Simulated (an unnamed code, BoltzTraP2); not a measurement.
# BP: gap and masses at several levels of theory

Which level of theory is worth its cost for the band edges of BP?

Program: the unnamed code. Level of theory: DFT LDA, scalar-relativistic, plane waves, PAW, in the first sound run; inputs show where later runs differ. Results are calculated unless marked as measured.

## (1) Set-up

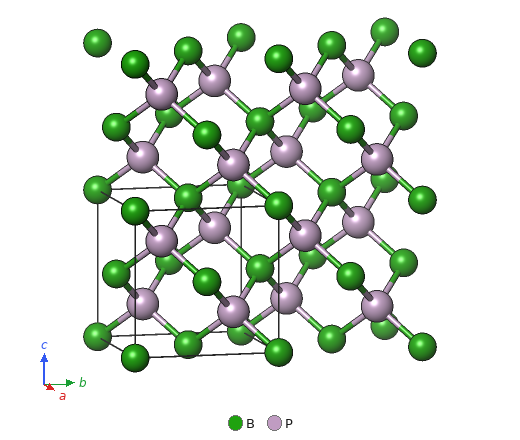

Start, viewed slightly off an axis; boron green, phosphorus pink. 1×2×2 cells are drawn. This picture shows the conventional cell, with its axes. Bonds to atoms that aren't drawn are left out. Some periodic images of atoms are drawn too.

## (2) Run at the given cell

The cell keeps its given size, so that the results do not carry the functional's error in volume. Symmetry or small forces leave the ions in place.

Input file input.yaml:

```yaml
crystal:
  lattice:
    - [0.0, 2.269, 2.269]
    - [2.269, 0.0, 2.269]
    - [2.269, 2.269, 0.0]
  atoms:
    - { symbol: B, position: [0.0, 0.0, 0.0] }
    - { symbol: P, position: [0.75, 0.75, 0.75] }
kpoints:
  mp_grid: { grid: [10, 10, 10] }
hamiltonian:
  xc: lda
scf:
  occupations: { method: gaussian, width: 0.02 }
output:
  forces: true
  stress: true
  eigenvalues: true
  populations: true
```

On the command line:

```sh
> dft run input.yaml --threads 4 --pin off --max-ram 9216MiB --backend cpu --events-out ev --progress --plain --runs-dir out
```

Numbers of over 12 decimals in the logs are rounded to 6 here.

The program printed:

```text
Engine: dft, aarch64-unknown-linux-gnu
Pseudopotentials: kind: paw
Pseudopotential: B, paw, valence charge 3, recommended cutoff 420 eV (normal), B.paw
Pseudopotential: P, paw, valence charge 5, recommended cutoff 420 eV (normal), P.paw
Functional definition: SPW92
  exchange = slater_x
  correlation = pw_c
Crystal: 2 atoms, lattice volume = 23.363 Å³
Basis set: ecut = 420 eV, 459 PW (Γ)
[...]
k-point 1: bands = ["-6.1602", "7.7645", "8.7624", "8.7624", "12.8361", "12.8361", "12.8540", "16.9163"]
  k-point 2: bands = ["-5.6275", "5.4335", "8.2064", "8.2064", "13.0503", "13.5479", "13.5479", "18.0341"]
  k-point 46: bands = ["-1.2641", "1.0461", "3.5165", "3.6783", "13.5905", "14.3669", "17.2449", "17.6257"]
--- Löwdin populations: 2 sites ---
  site symbol       q [e]
     0      B      3.6820
     1      P      4.2570
  spilling = 0.007613 (of n_electrons = 8.000000)
[key lines of the parts left out:]
SCF converged after 6 iterations
Free energy (F): -876.625534 eV
Fermi energy:    9.648945 eV
P = ⅓ Tr σ = -5.2263 GPa (-52.263 kbar)
```

The job ended after 0.95 s (4 threads of Arm Neoverse V2, shared host; peak memory 0.27 GiB; 1.9 s of CPU time).

Numbers from this step:

- free energy: -876.6255 eV
- pressure: -5.226 GPa
- energy per atom: -438.3128 eV
- volume per atom: 11.68 Å³
- VBM k: 0, 0, 0
- CBM k: 0, 0.4, 0.4
- gap on the ground-state mesh: 1.187 eV
- direct gap on the ground-state mesh: 3.376 eV

At this level the gap is 1.19 eV on the k-mesh of the self-consistent run, which can miss the band edges.

## (3) Effective masses

The curvature is taken from levels at small steps around each extremum, in 13 directions and at two step lengths.

input.yaml, the sections that differ from step 2:

```yaml
scf:
  occupations: { method: gaussian, width: 0.01 }
  n_extra_bands: 8
output:
  eigenvalues: true
  eigenstates:
    kpoints:
      - [0.0, 0.41258618, 0.41258618]
      - [0.0, 0.415475161, 0.415475161]
      - [0.002888981, 0.41258618, 0.415475161]
      - [0.002888981, 0.415475161, 0.41258618]
      - [0.002042818, 0.414628998, 0.416671816]
      - [-0.002042818, 0.414628998, 0.41258618]
      - [0.002042818, 0.416671816, 0.414628998]
      - [-0.002042818, 0.41258618, 0.414628998]
      [... 98 more points cut here ...]
checkpoint:
  read: start.run
  write: ck
  compress: false
  write_wavefunctions: false
  write_every: 100000
# crystal, kpoints, hamiltonian: as in step 2
```

The program printed:

```text
[...]
Crystal: 2 atoms, lattice volume = 23.363 Å³
Basis set: ecut = 420 eV, 459 PW (Γ)
Bands: 12, of which v1, the nominal top of the filled ones, is band 4 counted from 1 (3 counted from 0)
Symmetry: 24 space group operations
[...]
k-points: 47 of 1000 (time reversal used)
[...]
Fermi energy:    9.649030 eV
[...]
--- Band table (eV; the first three rows and the last of 47) ---
  k-point 0: bands = [-6.3400, 9.0554, 9.0554, 9.0554, 12.4317, 12.4317, 12.4317, 16.4057, ... 4 higher]
  k-point 1: bands = [-6.1602, 7.7645, 8.7624, 8.7624, 12.8361, 12.8361, 12.8540, 16.9163, ... 4 higher]
  k-point 2: bands = [-5.6275, 5.4335, 8.2064, 8.2064, 13.0503, 13.5479, 13.5479, 18.0341, ... 4 higher]
  k-point 46: bands = [-1.2641, 1.0461, 3.5165, 3.6783, 13.5905, 14.3669, 17.2449, 17.6257, ... 4 higher]
[key lines of the parts left out:]
SCF converged after 3 iterations
Free energy (F): -876.625534 eV
```

Elapsed: 0.91 s, on 4 threads; peak memory 0.27 GiB.

Numbers from this step:

- gap: 1.183 eV
- least direct gap at the extrema: 3.376 eV

Principal masses from central differences at 0.008 and 0.03 1/Å; none where several bands meet, where no mass tensor could be fitted or where the gap at the point is too small for a parabola. Band extrema:

```
      band     point  k1      k2      k3  valleys in the zone  degeneracy  E - E_VBM (eV)  direct gap there (eV)  m1 (m_e)  m2 (m_e)  m3 (m_e)  DOS mass of one valley (m_e)  conductivity mass (m_e)  non-parabolicity (1/eV)
conduction  Γ-X 0.83   0  0.4126  0.4126                    6           1           1.183                  5.115     0.225     0.225      1.23                         0.396                    0.309                        -
   valence         Γ   0       0       0                    1           3               0                  3.376         -         -         -                             -                        -                        -
```

The refined gap is 1.183 eV, 4 meV under the value on the ground-state mesh, which misses an extremum. The valence top is threefold here, which spin–orbit coupling would split.

## (4) Ground state, PBE

This step: DFT PBE, scalar-relativistic, plane waves, PAW (unnamed code).

input.yaml, the sections that differ from step 3:

```yaml
hamiltonian:
  xc: pbe
scf:
  occupations: { method: gaussian, width: 0.01 }
output:
  forces: true
  stress: true
  eigenvalues: true
  populations: true
# crystal, kpoints: as in step 3
# checkpoint: removed
```

The program printed:

```text
[...]
Crystal: 2 atoms, lattice volume = 23.363 Å³
Basis set: ecut = 420 eV, 459 PW (Γ), exchange–correlation on 48×48×48 points (8 copies of the dense FFT grid, shifted against one another)
Bands: 8, of which v1, the nominal top of the filled ones, is band 4 counted from 1 (3 counted from 0)
Symmetry: 24 space group operations
[...]
k-points: 47 of 1000 (time reversal used)
[...]
--- Stress (GPa, compression-positive) ---
        1.132198       0.000000      -0.000000
        0.000000       1.132198       0.000000
       -0.000000       0.000000       1.132198
  P = ⅓ Tr σ = 1.1322 GPa (11.322 kbar)
--- Band table (eV; the first three rows and the last of 47) ---
[...]
--- Löwdin populations: 2 sites ---
  site symbol       q [e]
     0      B      3.6871
     1      P      4.2506
  spilling = 0.007791 (of n_electrons = 8.000000)
[key lines of the parts left out:]
SCF converged after 6 iterations
Free energy (F): -912.446453 eV
Fermi energy:    9.885992 eV
```

Elapsed: 0.48 s, on 4 threads; peak memory 0.28 GiB; 1.5 s of CPU time.

Numbers from this step:

| Item | Value |
| --- | --- |
| free energy | -912.4465 eV |
| pressure | 1.132 GPa |
| energy per atom | -456.2232 eV |
| gap on the ground-state mesh | 1.243 eV |
| direct gap on the ground-state mesh | 3.404 eV |

Against step 2 (now PBE and smearing width 0.01 eV), the gap on the ground-state mesh goes from 1.19 to 1.24 eV.

## (5) Curvature at the band edges, PBE

input.yaml, the sections that differ from step 4:

```yaml
scf:
  occupations: { method: gaussian, width: 0.01 }
  n_extra_bands: 8
output:
  eigenvalues: true
  eigenstates:
    kpoints:
      - [0.0, 0.413866772, 0.413866772]
      - [0.0, 0.416755753, 0.416755753]
      - [0.002888981, 0.413866772, 0.416755753]
      - [0.002888981, 0.416755753, 0.413866772]
      - [0.002042818, 0.41590959, 0.417952408]
      - [-0.002042818, 0.41590959, 0.413866772]
      - [0.002042818, 0.417952408, 0.41590959]
      - [-0.002042818, 0.413866772, 0.41590959]
      [... 98 more points cut here ...]
checkpoint:
  read: start.run
  write: ck
  compress: false
  write_wavefunctions: false
  write_every: 100000
# crystal, kpoints, hamiltonian: as in step 4
```

The program printed:

```text
Warning: checkpoint.read: basis.xc_grid differs: saved 2, current 1 (points along each axis for each point of the dense box; where the key is left out runs that use forces, runs that use the stress, dielectric runs by a finite field, finite-displacement phonons, runs of phonons.displacement_patterns under a GGA or a meta-GGA, phonons by method: dfpt, dielectric runs by the response, runs on support functions, runs on [...]
[...]
Fermi energy:    9.885965 eV
[...]
--- Band table (eV; the first three rows and the last of 47) ---
  k-point 0: bands = [-6.1924, 9.2643, 9.2643, 9.2643, 12.6683, 12.6683, 12.6683, 16.6359, ... 4 higher]
  k-point 1: bands = [-6.0124, 7.9644, 8.9702, 8.9702, 13.0750, 13.0750, 13.1015, 17.1574, ... 4 higher]
  k-point 2: bands = [-5.4791, 5.6238, 8.4118, 8.4118, 13.2960, 13.7919, 13.7919, 18.3300, ... 4 higher]
  k-point 46: bands = [-1.0939, 1.1394, 3.7381, 3.9076, 13.8668, 14.6721, 17.4894, 17.9350, ... 4 higher]
[key lines of the parts left out:]
SCF converged after 3 iterations
Free energy (F): -912.446450 eV
```

Elapsed: 0.94 s, on 4 threads; peak memory 0.26 GiB.

Numbers from this step:

```yaml
free_energy: -912.4464 eV
gap: 1.239 eV
least_direct_gap_at_the_extrema: 3.404 eV
```

Principal masses from central differences at 0.008 and 0.03 1/Å; none where several bands meet, where no mass tensor could be fitted or where the gap at the point is too small for a parabola. Band extrema:

```
      band     point  k1      k2      k3  valleys in the zone  degeneracy  E - E_VBM (eV)  direct gap there (eV)  m1 (m_e)  m2 (m_e)  m3 (m_e)  DOS mass of one valley (m_e)  conductivity mass (m_e)  non-parabolicity (1/eV)
conduction  Γ-X 0.83   0  0.4139  0.4139                    6           1           1.239                  5.184     0.226     0.226      1.29                         0.404                    0.312                        -
   valence         Γ   0       0       0                    1           3               0                  3.404         -         -         -                             -                        -                        -
```

The gap goes from 1.18 eV at the first level to 1.24 eV.

## (6) Self-consistent run, PBEsol

The same cell under PBEsol, so that only the level of theory changes.

This step: DFT PBEsol, scalar-relativistic, plane waves, PAW (unnamed code).

input.yaml, the sections that differ from step 5:

```yaml
hamiltonian:
  xc: pbesol
scf:
  occupations: { method: gaussian, width: 0.01 }
output:
  forces: true
  stress: true
  eigenvalues: true
  populations: true
# crystal, kpoints: as in step 5
# checkpoint: removed
```

The program printed:

```text
[...]
Crystal: 2 atoms, lattice volume = 23.363 Å³
Basis set: ecut = 420 eV, 459 PW (Γ), exchange–correlation on 48×48×48 points (8 copies of the dense FFT grid, shifted against one another)
Bands: 8, of which v1, the nominal top of the filled ones, is band 4 counted from 1 (3 counted from 0)
Symmetry: 24 space group operations
[...]
k-points: 47 of 1000 (time reversal used)
[...]
--- Stress (GPa, compression-positive) ---
       -1.958932       0.000000      -0.000000
        0.000000      -1.958932       0.000000
       -0.000000       0.000000      -1.958932
  P = ⅓ Tr σ = -1.9589 GPa (-19.589 kbar)
--- Band table (eV; the first three rows and the last of 47) ---
[...]
--- Löwdin populations: 2 sites ---
  site symbol       q [e]
     0      B      3.6840
     1      P      4.2555
  spilling = 0.007562 (of n_electrons = 8.000000)
[key lines of the parts left out:]
SCF converged after 6 iterations
Free energy (F): -893.587405 eV
Fermi energy:    9.791029 eV
```

Run time: 0.51 s. Hardware: 4 threads; peak memory 0.27 GiB; 1.5 s of CPU time.

Numbers from this step:

| Quantity | Value |
| --- | --- |
| free energy | -893.5874 eV |
| pressure | -1.959 GPa |
| energy per atom | -446.7937 eV |
| gap on the ground-state mesh | 1.135 eV |
| direct gap on the ground-state mesh | 3.362 eV |

Against step 4 (now PBEsol), the gap on the ground-state mesh goes from 1.24 to 1.13 eV and the direct gap on the ground-state mesh goes from 3.40 eV to 3.36 eV.

## (7) Curvature at the band edges, PBEsol

input.yaml, the sections that differ from step 6:

```yaml
scf:
  occupations: { method: gaussian, width: 0.01 }
  n_extra_bands: 8
output:
  eigenvalues: true
  eigenstates:
    kpoints:
      - [0.0, 0.415399943, 0.415399943]
      - [0.0, 0.418288923, 0.418288923]
      - [0.002888981, 0.415399943, 0.418288923]
      - [0.002888981, 0.418288923, 0.415399943]
      - [0.002042818, 0.41744276, 0.419485578]
      - [-0.002042818, 0.41744276, 0.415399943]
      - [0.002042818, 0.419485578, 0.41744276]
      - [-0.002042818, 0.415399943, 0.41744276]
      [... 98 more points cut here ...]
checkpoint:
  read: start.run
  write: ck
  compress: false
  write_wavefunctions: false
  write_every: 100000
# crystal, kpoints, hamiltonian: as in step 6
```

The program printed:

```text
[...]
Crystal: 2 atoms, lattice volume = 23.363 Å³
Basis set: ecut = 420 eV, 459 PW (Γ)
Bands: 12, of which v1, the nominal top of the filled ones, is band 4 counted from 1 (3 counted from 0)
Symmetry: 24 space group operations
[...]
k-points: 47 of 1000 (time reversal used)
[...]
Fermi energy:    9.791047 eV
[...]
--- Band table (eV; the first three rows and the last of 47) ---
  k-point 0: bands = [-6.2625, 9.2237, 9.2237, 9.2237, 12.5860, 12.5860, 12.5860, 16.5636, ... 4 higher]
  k-point 1: bands = [-6.0819, 7.9138, 8.9269, 8.9269, 12.9954, 12.9954, 13.0155, 17.0832, ... 4 higher]
  k-point 2: bands = [-5.5468, 5.5617, 8.3659, 8.3659, 13.2026, 13.7117, 13.7117, 18.2295, ... 4 higher]
  k-point 46: bands = [-1.1364, 1.1044, 3.6385, 3.8059, 13.7348, 14.5261, 17.4033, 17.8199, ... 4 higher]
[key lines of the parts left out:]
SCF converged after 3 iterations
Free energy (F): -893.587404 eV
```

Elapsed: 0.93 s, on 4 threads; peak memory 0.27 GiB; 3.1 s of CPU time.

This step gave:

| Quantity | Value |
| --- | --- |
| gap | 1.129 eV |
| least direct gap at the extrema | 3.362 eV |

Principal masses from central differences at 0.008 and 0.03 1/Å; none where several bands meet, where no mass tensor could be fitted or where the gap at the point is too small for a parabola. Band extrema:

```
      band     point  k1      k2      k3  valleys in the zone  degeneracy  E - E_VBM (eV)  direct gap there (eV)  m1 (m_e)  m2 (m_e)  m3 (m_e)  DOS mass of one valley (m_e)  conductivity mass (m_e)  non-parabolicity (1/eV)
conduction  Γ-X 0.83   0  0.4154  0.4154                    6           1           1.129                  5.104     0.223     0.223      1.26                         0.397                    0.307                        -
   valence         Γ   0       0       0                    1           3               0                  3.362         -         -         -                             -                        -                        -
```

The gap goes from 1.18 eV at the first level to 1.13 eV.

## (8) Self-consistent run, r2SCAN

The same cell under r2SCAN, with the cutoff that its files recommend.

This step: DFT r2SCAN, scalar-relativistic, plane waves, PAW (unnamed code).

input.yaml, the sections that differ from step 7:

```yaml
hamiltonian:
  xc: r2scan
scf:
  occupations: { method: gaussian, width: 0.01 }
output:
  forces: true
  stress: true
  eigenvalues: true
  populations: true
# crystal, kpoints: as in step 7
# checkpoint: removed
```

The program printed:

```text
[...]
Crystal: 2 atoms, lattice volume = 23.363 Å³
Basis set: ecut = 500 eV, 609 PW (Γ), exchange–correlation on 96×96×96 points (64 copies of the dense FFT grid, shifted against one another)
Bands: 8, of which v1, the nominal top of the filled ones, is band 4 counted from 1 (3 counted from 0)
Symmetry: 24 space group operations
[...]
k-points: 47 of 1000 (time reversal used)
[...]
--- Stress (GPa, compression-positive) ---
       -0.164017      -0.000000      -0.000000
       -0.000000      -0.164017       0.000000
       -0.000000       0.000000      -0.164017
  P = ⅓ Tr σ = -0.1640 GPa (-1.640 kbar)
--- Band table (eV; the first three rows and the last of 47) ---
[...]
--- Löwdin populations: 2 sites ---
  site symbol       q [e]
     0      B      3.6869
     1      P      4.2469
  spilling = 0.008283 (of n_electrons = 8.000000)
[key lines of the parts left out:]
SCF converged after 6 iterations
Free energy (F): -916.687125 eV
Fermi energy:    9.942449 eV
```

It took 0.86 s on 4 threads; peak memory 0.34 GiB; 2.8 s of CPU time.

This step gave:

```
free energy                         : -916.6871 eV
pressure                            : -0.1640 GPa
energy per atom                     : -458.3436 eV
gap on the ground-state mesh        : 1.416 eV
direct gap on the ground-state mesh : 3.600 eV
```

Against step 6 (now r2SCAN and cutoff 500 eV), the gap on the ground-state mesh goes from 1.13 to 1.42 eV, the pressure goes from -1.96 GPa to -0.164 GPa and the direct gap on the ground-state mesh goes from 3.36 eV to 3.60 eV. The first move goes the expected way: in the generalised Kohn-Sham scheme the meta-GGA's τ-dependent potential widens gaps.

## (9) Effective masses, r2SCAN

input.yaml, the sections that differ from step 8:

```yaml
scf:
  occupations: { method: gaussian, width: 0.01 }
  n_extra_bands: 8
output:
  eigenvalues: true
  eigenstates:
    kpoints:
      - [0.0, 0.414138436, 0.414138436]
      - [0.0, 0.417027417, 0.417027417]
      - [0.002888981, 0.414138436, 0.417027417]
      - [0.002888981, 0.417027417, 0.414138436]
      - [0.002042818, 0.416181254, 0.418224072]
      - [-0.002042818, 0.416181254, 0.414138436]
      - [0.002042818, 0.418224072, 0.416181254]
      - [-0.002042818, 0.414138436, 0.416181254]
      [... 98 more points cut here ...]
checkpoint:
  read: start.run
  write: ck
  compress: false
  write_wavefunctions: false
  write_every: 100000
# crystal, kpoints, hamiltonian: as in step 8
```

The program printed:

```text
[...]
Crystal: 2 atoms, lattice volume = 23.363 Å³
Basis set: ecut = 500 eV, 609 PW (Γ), exchange–correlation on 96×96×96 points (64 copies of the dense FFT grid, shifted against one another)
Bands: 12, of which v1, the nominal top of the filled ones, is band 4 counted from 1 (3 counted from 0)
Symmetry: 24 space group operations
[...]
k-points: 47 of 1000 (time reversal used)
[...]
Fermi energy:    9.942455 eV
[...]
--- Band table (eV; the first three rows and the last of 47) ---
  k-point 0: bands = [-7.0424, 9.2343, 9.2343, 9.2343, 12.8345, 12.8345, 12.8345, 17.2142, ... 4 higher]
  k-point 1: bands = [-6.8531, 7.8581, 8.9206, 8.9206, 13.2691, 13.2691, 13.3292, 17.7568, ... 4 higher]
  k-point 2: bands = [-6.2924, 5.3904, 8.3258, 8.3258, 13.5792, 14.0340, 14.0340, 19.0083, ... 4 higher]
  k-point 46: bands = [-1.6265, 0.5425, 3.4409, 3.6116, 14.1892, 15.0250, 17.9719, 18.4868, ... 4 higher]
[key lines of the parts left out:]
SCF converged after 2 iterations
Free energy (F): -916.687125 eV
```

Wall time 1.5 s (4 threads); peak memory 0.32 GiB.

This step gave:

```
gap                             : 1.412 eV
least direct gap at the extrema : 3.600 eV
```

Principal masses from central differences at 0.008 and 0.03 1/Å; none where several bands meet, where no mass tensor could be fitted or where the gap at the point is too small for a parabola. Band extrema:

```
      band     point  k1      k2      k3  valleys in the zone  degeneracy  E - E_VBM (eV)  direct gap there (eV)  m1 (m_e)  m2 (m_e)  m3 (m_e)  DOS mass of one valley (m_e)  conductivity mass (m_e)  non-parabolicity (1/eV)
conduction  Γ-X 0.83   0  0.4141  0.4141                    6           1           1.412                  5.591     0.219     0.219      1.29                         0.395                    0.302                        -
   valence         Γ   0       0       0                    1           3               0                    3.6         -         -         -                             -                        -                        -
```

The gap goes from 1.18 eV at the first level to 1.41 eV.

(Part 1 of 2 ends here.)

[Launcher and loader lines and one remark on files are left out of these logs.]

[Logs are printed without paths, hosts, clocks, repeated set-up lines and the standing remarks that a program may print on its own settings, such as how far it seeks lower states.]

[Hosts, paths, dates, database ids (printed as entryN), source tags and the programs' standing remarks are cut or masked in the printed files.]
